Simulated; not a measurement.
# Preparing CdS (P6_3mc) as a host crystal, part 3 of 3

Before any defect goes in: CdS (P6_3mc) at rest, and how it screens a charge.

Plane-wave PAW DFT, r2SCAN; relaxation of the host's cell and atoms; PAW set soft_1 (the session's first sound run).

So far. Step 3 (Dielectric tensors of the host): The principal values of the electronic dielectric tensor are 6.29, 6.29 and 6.38. The principal values of the static dielectric tensor are 9.82, 9.82 and 10.49.

## Step 7: Defect free supercell relaxed from displaced atoms

This step: plane-wave PAW DFT, r2SCAN; relaxation of the defect-free supercell from random displacements, a test of the host's stability; PAW set soft_1.

pristine.rattled/input.yaml reads:

```yaml
crystal:
  lattice:
    - [12.4916763227, -8.65e-08, 0.0]
    - [-6.2458380864, 10.8181090745, 0.0]
    - [0.0, 0.0, 13.5350131651]
  atoms:
    - { symbol: Cd, position: [0.2222222222, 0.1111111111, 0.2500526153] }
    - { symbol: Cd, position: [0.1111111111, 0.2222222222, 5.26153e-05] }
    - { symbol: S, position: [0.2222222222, 0.1111111111, 0.4384473847] }
    - { symbol: S, position: [0.1111111111, 0.2222222222, 0.1884473847] }
    - { symbol: Cd, position: [0.2222222222, 0.1111111111, 0.7500526153] }
    - { symbol: Cd, position: [0.1111111111, 0.2222222222, 0.5000526153] }
    - { symbol: S, position: [0.2222222222, 0.1111111111, 0.9384473847] }
    - { symbol: S, position: [0.1111111111, 0.2222222222, 0.6884473847] }
    - { symbol: Cd, position: [0.2222222222, 0.4444444444, 0.2500526153] }
    - { symbol: Cd, position: [0.1111111111, 0.5555555556, 5.26153e-05] }
    - { symbol: S, position: [0.2222222222, 0.4444444444, 0.4384473847] }
    - { symbol: S, position: [0.1111111111, 0.5555555556, 0.1884473847] }
    - { symbol: Cd, position: [0.2222222222, 0.4444444444, 0.7500526153] }
    - { symbol: Cd, position: [0.1111111111, 0.5555555556, 0.5000526153] }
    - { symbol: S, position: [0.2222222222, 0.4444444444, 0.9384473847] }
    - { symbol: S, position: [0.1111111111, 0.5555555556, 0.6884473847] }
    - { symbol: Cd, position: [0.2222222222, 0.7777777778, 0.2500526153] }
    - { symbol: Cd, position: [0.1111111111, 0.8888888889, 5.26153e-05] }
    - { symbol: S, position: [0.2222222222, 0.7777777778, 0.4384473847] }
    - { symbol: S, position: [0.1111111111, 0.8888888889, 0.1884473847] }
    - { symbol: Cd, position: [0.2222222222, 0.7777777778, 0.7500526153] }
    - { symbol: Cd, position: [0.1111111111, 0.8888888889, 0.5000526153] }
    - { symbol: S, position: [0.2222222222, 0.7777777778, 0.9384473847] }
    - { symbol: S, position: [0.1111111111, 0.8888888889, 0.6884473847] }
    - { symbol: Cd, position: [0.5555555556, 0.1111111111, 0.2500526153] }
    - { symbol: Cd, position: [0.4444444444, 0.2222222222, 5.26153e-05] }
    - { symbol: S, position: [0.5555555556, 0.1111111111, 0.4384473847] }
    - { symbol: S, position: [0.4444444444, 0.2222222222, 0.1884473847] }
    - { symbol: Cd, position: [0.5555555556, 0.1111111111, 0.7500526153] }
    - { symbol: Cd, position: [0.4444444444, 0.2222222222, 0.5000526153] }
    - { symbol: S, position: [0.5555555556, 0.1111111111, 0.9384473847] }
    - { symbol: S, position: [0.4444444444, 0.2222222222, 0.6884473847] }
    - { symbol: Cd, position: [0.5555555556, 0.4444444444, 0.2500526153] }
    - { symbol: Cd, position: [0.4444444444, 0.5555555556, 5.26153e-05] }
    - { symbol: S, position: [0.5555555556, 0.4444444444, 0.4384473847] }
    - { symbol: S, position: [0.4444444444, 0.5555555556, 0.1884473847] }
    - { symbol: Cd, position: [0.5555555556, 0.4444444444, 0.7500526153] }
    - { symbol: Cd, position: [0.4444444444, 0.5555555556, 0.5000526153] }
    - { symbol: S, position: [0.5555555556, 0.4444444444, 0.9384473847] }
    - { symbol: S, position: [0.4444444444, 0.5555555556, 0.6884473847] }
    - { symbol: Cd, position: [0.5555555556, 0.7777777778, 0.2500526153] }
    - { symbol: Cd, position: [0.4444444444, 0.8888888889, 5.26153e-05] }
    - { symbol: S, position: [0.5555555556, 0.7777777778, 0.4384473847] }
    - { symbol: S, position: [0.4444444444, 0.8888888889, 0.1884473847] }
    - { symbol: Cd, position: [0.5555555556, 0.7777777778, 0.7500526153] }
    - { symbol: Cd, position: [0.4444444444, 0.8888888889, 0.5000526153] }
    - { symbol: S, position: [0.5555555556, 0.7777777778, 0.9384473847] }
    - { symbol: S, position: [0.4444444444, 0.8888888889, 0.6884473847] }
    - { symbol: Cd, position: [0.8888888889, 0.1111111111, 0.2500526153] }
    - { symbol: Cd, position: [0.7777777778, 0.2222222222, 5.26153e-05] }
    - { symbol: S, position: [0.8888888889, 0.1111111111, 0.4384473847] }
    - { symbol: S, position: [0.7777777778, 0.2222222222, 0.1884473847] }
    - { symbol: Cd, position: [0.8888888889, 0.1111111111, 0.7500526153] }
    - { symbol: Cd, position: [0.7777777778, 0.2222222222, 0.5000526153] }
    - { symbol: S, position: [0.8888888889, 0.1111111111, 0.9384473847] }
    - { symbol: S, position: [0.7777777778, 0.2222222222, 0.6884473847] }
    - { symbol: Cd, position: [0.8888888889, 0.4444444444, 0.2500526153] }
    - { symbol: Cd, position: [0.7777777778, 0.5555555556, 5.26153e-05] }
    - { symbol: S, position: [0.8888888889, 0.4444444444, 0.4384473847] }
    - { symbol: S, position: [0.7777777778, 0.5555555556, 0.1884473847] }
    - { symbol: Cd, position: [0.8888888889, 0.4444444444, 0.7500526153] }
    - { symbol: Cd, position: [0.7777777778, 0.5555555556, 0.5000526153] }
    - { symbol: S, position: [0.8888888889, 0.4444444444, 0.9384473847] }
    - { symbol: S, position: [0.7777777778, 0.5555555556, 0.6884473847] }
    - { symbol: Cd, position: [0.8888888889, 0.7777777778, 0.2500526153] }
    - { symbol: Cd, position: [0.7777777778, 0.8888888889, 5.26153e-05] }
    - { symbol: S, position: [0.8888888889, 0.7777777778, 0.4384473847] }
    - { symbol: S, position: [0.7777777778, 0.8888888889, 0.1884473847] }
    - { symbol: Cd, position: [0.8888888889, 0.7777777778, 0.7500526153] }
    - { symbol: Cd, position: [0.7777777778, 0.8888888889, 0.5000526153] }
    - { symbol: S, position: [0.8888888889, 0.7777777778, 0.9384473847] }
    - { symbol: S, position: [0.7777777778, 0.8888888889, 0.6884473847] }
basis:
  ecutwfc: 500
  xc_grid: 2
hamiltonian:
  xc: r2scan
  pseudopotentials: { kind: paw, paw: { folder: soft_1 } }
kpoints:
  mp_grid: { grid: [1, 1, 1], shift: [0.25, 0.25, 0.25] }
scf:
  occupations: { method: fermi_dirac, width: 0.01 }
  max_iter: 80
output:
  forces: true
relax:
  f_tol: 0.01
  max_steps: 120
  random_displacement: { amplitude: 0.08, seed: 3861 }
checkpoint:
  write: "../pristine.rattled.run"
  compress: false
  write_wavefunctions: false
  write_every: 100000
```

Launch:

```sh
> dft run input.yaml --threads 10 --pin off --max-ram 37683MiB --backend cuda --events-out ev --progress --plain --runs-dir out
```

Numbers of over 12 decimals in the logs are rounded to 6 here.

The program printed:

```text
[...]
GPU FFT provider: cuFFT
GPU libraries: cuBLAS 13.8.2, cuFFT 12.4.0, cuSOLVER 12.3.4
Crystal: 72 atoms, lattice volume = 1829.072 Å³
Basis set: ecut = 500 eV, 46549 PW (Γ), exchange–correlation on 192×192×200 points (8 copies of the dense FFT grid, shifted against one another)
Bands: 562, of which v1, the nominal top of the filled ones, is band 468 counted from 1 (467 counted from 0)
Symmetry: 1 space group operations
k-points: 1
[...]
GPU buffer pool allocated for 921600 grid points (all kernels)
[...]
SCF iter   8: F=-330323.494902 eV  HF=-330323.494902 eV  |F-HF|=1.69e-7  |Δ(HF+E_count)|=   1.95e-6  Δρ=6.00e-6  dr2=6.46e-7  dr2_τ=3.09e-8  ethr=2.67e-10  ⟨swp⟩=4.0  Hψ=1790  notcnv=0
SCF 1 converged in 8 iterations: F = -330323.494902 eV  dr2 = 6.46e-7
[...]
relax step   1: F+E_penalty+E_count = -330323.49490169 eV  Δ(F+E_penalty+E_count) = +0.000e0 eV  max|allowed force component| = 1.424e0 eV/Å  Δτ_max = 0.0000 Å  (8 SCF iters, dr2 threshold 2.50e-6 eV, accepted)
[...]
relax step   2: F+E_penalty+E_count = -330324.93541628 eV  Δ(F+E_penalty+E_count) = -1.441e0 eV  max|allowed force component| = 3.446e-1 eV/Å  Δτ_max = 0.1526 Å  (6 SCF iters, dr2 threshold 1.00e-4 eV, accepted)
relax step   3: F+E_penalty+E_count = -330325.10379112 eV  Δ(F+E_penalty+E_count) = -1.684e-1 eV  max|allowed force component| = 1.299e-2 eV/Å  Δτ_max = 0.1133 Å  (7 SCF iters, dr2 threshold 7.42e-6 eV, accepted)
relax step   4: F+E_penalty+E_count = -330325.10379140 eV  Δ(F+E_penalty+E_count) = -2.831e-7 eV  max|allowed force component| = 1.313e-2 eV/Å  Δτ_max = 0.0000 Å  (3 SCF iters, accepted)
relax step   5: F+E_penalty+E_count = -330325.10128839 eV  Δ(F+E_penalty+E_count) = +2.503e-3 eV  max|allowed force component| = 2.507e-2 eV/Å  Δτ_max = 0.0270 Å  (8 SCF iters, rejected (line search))
SCF iter   1: F=—  HF=-330324.727651 eV  |F-HF|=—  |Δ(HF+E_count)|=         —  Δρ=1.23e-3  dr2=1.61e-2  dr2_τ=6.45e-1  ethr=1.59e-5  ⟨swp⟩=3.0  Hψ=1186  notcnv=0  defer=70
[...]
SCF iter   7: F=-330325.104933 eV  HF=-330325.104933 eV  |F-HF|=2.12e-8  |Δ(HF+E_count)|=   2.10e-7  Δρ=1.91e-6  dr2=9.42e-8  dr2_τ=1.68e-9  ethr=1.07e-11  ⟨swp⟩=3.0  Hψ=2140  notcnv=0
SCF 6 converged in 7 iterations: F = -330325.104933 eV  dr2 = 9.42e-8
relax step   6: F+E_penalty+E_count = -330325.10493280 eV  Δ(F+E_penalty+E_count) = -1.141e-3 eV  max|allowed force component| = 4.600e-3 eV/Å  Δτ_max = 0.0130 Å  (7 SCF iters, accepted)
[...]
SCF iter   2: F=-330325.104933 eV  HF=-330325.104933 eV  |F-HF|=3.49e-10  |Δ(HF+E_count)|=   9.43e-9  Δρ=1.12e-6  dr2=3.55e-8  dr2_τ=1.17e-9  ethr=1.01e-11  ⟨swp⟩=3.0  Hψ=1357  notcnv=0
SCF 7 converged in 2 iterations: F = -330325.104933 eV  dr2 = 3.55e-8
SCF converged after 2 iterations
Free energy (F): -330325.104933 eV
[...]
Internal energy: -330325.104933 eV  (E = F + TS)
E sigma→0 (E₀):  -330325.104933 eV
Fermi energy:    7.548362 eV
[...]
--- Forces (eV/Å), atoms counted from 1 ---
  atom   1  Cd    -0.00113540    -0.00067110    -0.00225852
  atom   2  Cd     0.00142144    -0.00086300    -0.00038593
  atom   3  S     -0.00032562    -0.00032807     0.00143526
  atom   4  S      0.00036475    -0.00131817    -0.00153293
  atom   5  Cd     0.00139047     0.00169201     0.00155034
  atom   6  Cd     0.00292068    -0.00043546     0.00119743
  atom   7  S     -0.00064683     0.00131554    -0.00145079
  atom   8  S      0.00077234     0.00015489     0.00012510
  atom   9  Cd     0.00269104    -0.00055298     0.00096450
  atom  10  Cd     0.00016901     0.00001815     0.00065615
  atom  11  S      0.00192265     0.00324442    -0.00119309
  atom  12  S     -0.00147273     0.00091565    -0.00205472
  atom  13  Cd    -0.00271050     0.00076774    -0.00160189
  atom  14  Cd    -0.00234325    -0.00083841    -0.00084066
  atom  15  S      0.00166840     0.00015804    -0.00127258
  atom  16  S     -0.00006079    -0.00031111     0.00003507
  atom  17  Cd    -0.00245432    -0.00074382     0.00251952
  atom  18  Cd    -0.00043250    -0.00085303     0.00055339
  atom  19  S     -0.00053046     0.00034613    -0.00121840
  atom  20  S      0.00329339    -0.00014246    -0.00035779
  atom  21  Cd    -0.00173827    -0.00146906    -0.00158903
  atom  22  Cd     0.00070033     0.00086491    -0.00244902
  atom  23  S      0.00023336     0.00010543     0.00075721
  atom  24  S     -0.00169860    -0.00118169    -0.00066797
  atom  25  Cd    -0.00081026    -0.00145687     0.00012186
  atom  26  Cd     0.00330303     0.00105102    -0.00004224
  atom  27  S      0.00190542     0.00046868     0.00092965
  atom  28  S      0.00131452    -0.00043004    -0.00214292
  atom  29  Cd     0.00050463    -0.00002788     0.00033084
  atom  30  Cd    -0.00146938     0.00281242     0.00144263
  atom  31  S     -0.00143090     0.00054020     0.00117089
  atom  32  S     -0.00121192    -0.00075378    -0.00194452
  atom  33  Cd     0.00360424    -0.00195473     0.00180150
  atom  34  Cd     0.00048321    -0.00212558     0.00143768
  atom  35  S      0.00088589    -0.00034472    -0.00168034
  atom  36  S     -0.00103780     0.00030880    -0.00115564
  atom  37  Cd    -0.00167560     0.00251378     0.00025012
  atom  38  Cd    -0.00370185     0.00176465    -0.00153925
  atom  39  S     -0.00052206     0.00001198    -0.00128146
  atom  40  S      0.00234070    -0.00103781     0.00038755
[...]
atom  61  Cd     0.00113049    -0.00255300    -0.00103839
  atom  62  Cd     0.00102699    -0.00174722     0.00417906
  atom  63  S     -0.00152789    -0.00094915     0.00074738
  atom  64  S      0.00040096     0.00096424    -0.00295498
  atom  65  Cd    -0.00027516    -0.00153880    -0.00138994
  atom  66  Cd    -0.00102172     0.00011447    -0.00081118
  atom  67  S     -0.00076428     0.00366081     0.00158076
  atom  68  S     -0.00093392    -0.00050213    -0.00131045
  atom  69  Cd     0.00327633     0.00182219    -0.00250970
  atom  70  Cd     0.00088103    -0.00091764    -0.00362617
  atom  71  S      0.00001509    -0.00152209     0.00186945
  atom  72  S     -0.00068195     0.00069731     0.00063586
  max |Σ_I F_I| component: 3.03e-2 eV/Å
--- Relaxed structure (6 steps of the walk, 5 accepted, 0 SCFs on fresh bases) ---
  F+E_penalty+E_count = -330325.10493280 eV   max|allowed force component| = 4.600e-3 eV/Å
  atoms:
    - { symbol: Cd, position: [0.222813, 0.110722, 0.250500] }
    - { symbol: Cd, position: [0.110882, 0.222846, 0.000511] }
    - { symbol: S, position: [0.222067, 0.111274, 0.439129] }
    - { symbol: S, position: [0.111577, 0.222125, 0.189164] }
    - { symbol: Cd, position: [0.222763, 0.110598, 0.750287] }
    - { symbol: Cd, position: [0.110788, 0.222709, 0.500285] }
    - { symbol: S, position: [0.222032, 0.111437, 0.939002] }
    - { symbol: S, position: [0.111663, 0.222098, 0.688985] }
    - { symbol: Cd, position: [0.222786, 0.444203, 0.250386] }
    - { symbol: Cd, position: [0.110906, 0.556222, 0.000390] }
    - { symbol: S, position: [0.222216, 0.444736, 0.439071] }
    - { symbol: S, position: [0.111497, 0.555461, 0.189075] }
    - { symbol: Cd, position: [0.223013, 0.444064, 0.750458] }
    - { symbol: Cd, position: [0.111080, 0.556172, 0.500442] }
    - { symbol: S, position: [0.222140, 0.444828, 0.939114] }
    - { symbol: S, position: [0.111724, 0.555424, 0.689108] }
    - { symbol: Cd, position: [0.222950, 0.777544, 0.250290] }
    - { symbol: Cd, position: [0.110877, 0.889442, 0.000324] }
    - { symbol: S, position: [0.222250, 0.778134, 0.439014] }
    - { symbol: S, position: [0.111506, 0.888749, 0.189014] }
    - { symbol: Cd, position: [0.223129, 0.777468, 0.750464] }
    - { symbol: Cd, position: [0.110794, 0.889227, 0.500523] }
    - { symbol: S, position: [0.222349, 0.778258, 0.939114] }
    - { symbol: S, position: [0.111533, 0.888523, 0.689163] }
    - { symbol: Cd, position: [0.556274, 0.110912, 0.250389] }
    - { symbol: Cd, position: [0.443977, 0.222675, 0.000397] }
    - { symbol: S, position: [0.555645, 0.111405, 0.439058] }
    - { symbol: S, position: [0.444788, 0.222046, 0.189086] }
    - { symbol: Cd, position: [0.556263, 0.110738, 0.750357] }
    - { symbol: Cd, position: [0.444142, 0.222465, 0.500339] }
    - { symbol: S, position: [0.555520, 0.111561, 0.939035] }
    - { symbol: S, position: [0.444851, 0.221915, 0.689045] }
    - { symbol: Cd, position: [0.555924, 0.444121, 0.250334] }
    - { symbol: Cd, position: [0.444243, 0.556221, 0.000282] }
    - { symbol: S, position: [0.555395, 0.444541, 0.439034] }
    - { symbol: S, position: [0.444805, 0.555494, 0.188993] }
    - { symbol: Cd, position: [0.556185, 0.443882, 0.750426] }
    - { symbol: Cd, position: [0.444266, 0.555899, 0.500480] }
    - { symbol: S, position: [0.555462, 0.444749, 0.939113] }
    - { symbol: S, position: [0.445014, 0.555399, 0.689131] }
    - { symbol: Cd, position: [0.556265, 0.777457, 0.250487] }
    - { symbol: Cd, position: [0.444429, 0.889601, 0.000447] }
    - { symbol: S, position: [0.555590, 0.777975, 0.439132] }
    - { symbol: S, position: [0.445005, 0.888815, 0.189138] }
    - { symbol: Cd, position: [0.556446, 0.777492, 0.750342] }
    - { symbol: Cd, position: [0.444280, 0.889330, 0.500321] }
    - { symbol: S, position: [0.555598, 0.778221, 0.939013] }
    - { symbol: S, position: [0.445061, 0.888732, 0.689016] }
    - { symbol: Cd, position: [0.889465, 0.110799, 0.250310] }
    - { symbol: Cd, position: [0.777554, 0.222881, 0.000322] }
    - { symbol: S, position: [0.888802, 0.111396, 0.439019] }
    - { symbol: S, position: [0.778248, 0.222191, 0.189019] }
    - { symbol: Cd, position: [0.889787, 0.110914, 0.750524] }
    - { symbol: Cd, position: [0.777695, 0.222800, 0.500555] }
    - { symbol: S, position: [0.888870, 0.111515, 0.939145] }
    - { symbol: S, position: [0.778345, 0.222093, 0.689165] }
    - { symbol: Cd, position: [0.889469, 0.444120, 0.250452] }
    - { symbol: Cd, position: [0.777448, 0.556003, 0.000582] }
    - { symbol: S, position: [0.888986, 0.444772, 0.439114] }
    - { symbol: S, position: [0.778064, 0.555350, 0.189209] }
    - { symbol: Cd, position: [0.889665, 0.444254, 0.750360] }
    - { symbol: Cd, position: [0.777467, 0.555961, 0.500208] }
    - { symbol: S, position: [0.888905, 0.444925, 0.939037] }
    - { symbol: S, position: [0.778142, 0.555265, 0.688967] }
    - { symbol: Cd, position: [0.889559, 0.777465, 0.250424] }
    - { symbol: Cd, position: [0.777620, 0.889441, 0.000410] }
    - { symbol: S, position: [0.888808, 0.778010, 0.439067] }
    - { symbol: S, position: [0.778255, 0.888754, 0.189077] }
    - { symbol: Cd, position: [0.889407, 0.777187, 0.750459] }
    - { symbol: Cd, position: [0.777622, 0.889438, 0.500500] }
    - { symbol: S, position: [0.888797, 0.778026, 0.939095] }
    - { symbol: S, position: [0.778474, 0.888850, 0.689124] }
```

The job ended after 7.6 s (1 × NVIDIA H100 80GB HBM3 with 10 threads of AMD EPYC 7R13 (Zen 3), shared host; peak memory 1.6 GiB; 15 s of CPU time).

Relaxation path:

| step | energy less that of the first step (eV) | largest force component (eV/Å) |
| --- | --- | --- |
| 1 | 0.0000 | 1.4239 |
| 2 | -1.4405 | 0.3446 |
| 3 | -1.6089 | 0.0130 |
| 4 | -1.6089 | 0.0131 |
| 5 | -1.6064 | 0.0251 |
| 6 | -1.6100 | 0.0046 |

Relaxation step 5 was tried and not accepted.

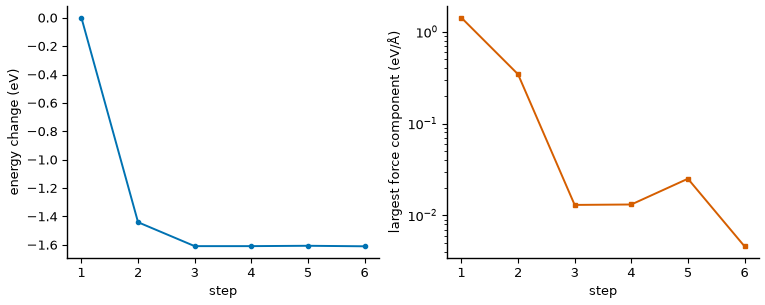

Energy and largest force along the relaxation.

The atoms that moved most (Å, from the sites as typed, ahead of the random displacement, the mean shift of all atoms taken out):

```
atom      dx      dy      dz  length
Cd21   0.011  -0.004  -0.001   0.012
Cd26  -0.011   0.004  -0.002   0.012
Cd45   0.011  -0.004  -0.003   0.012
Cd37   0.009  -0.007  -0.002   0.012
Cd34  -0.009   0.006  -0.004   0.011
Cd50  -0.009   0.006  -0.003   0.011
Cd13   0.010  -0.005  -0.001   0.011
Cd10  -0.009   0.006  -0.002   0.011
```

The relaxation ends 22 meV an atom lower than the displaced start, with a largest force component of 0.0046 eV/Å.

## Step 8: Summary of results

| Quantity | Value |
| --- | --- |
| primitive cell vectors, lengths | 4.164, 4.164, 6.768 Å |
| electronic dielectric constant | principal values (6.29, 6.29, 6.38) |
| static dielectric constant | principal values (9.82, 9.82, 10.49) |
| gap on the k-mesh of the response run (PBEsol) | 1.03 eV |
| supercell relaxed in its symmetry less the displaced and relaxed one | 0.000 eV |
| energy an atom at one point at (¼, ¼, ¼) less that on the dense mesh | -0.011 eV |

Step 7: The energy fell by 1.610 eV from the randomly displaced start; against the sites as typed, Cd21 ends farthest off, by 0.01 Å, once the mean shift is taken out. The displaced cell ends within 0.01 eV of the symmetric one relaxed in its symmetry, so no lower structure shows in this supercell. The k-mesh can miss the band edges, so this gap is an upper bound at this level. All at zero temperature.

[Logs are printed without paths, hosts, clocks, repeated set-up lines and the standing remarks that a program may print on its own settings, such as how far it seeks lower states.]

[Hosts, paths, dates, database ids (printed as entryN), source tags and the programs' standing remarks are cut or masked in the printed files.]

[Runs of the host that timed out are not shown.]

[For some hosts the program warned that the k-mesh of the response run may be too coarse for force constants and the static dielectric constant; such warnings are not always shown.]

[The program warned that the k-mesh of a response run behind this text may be too coarse: force constants, and the static dielectric constant and all else formed from them, are not shown converged.]
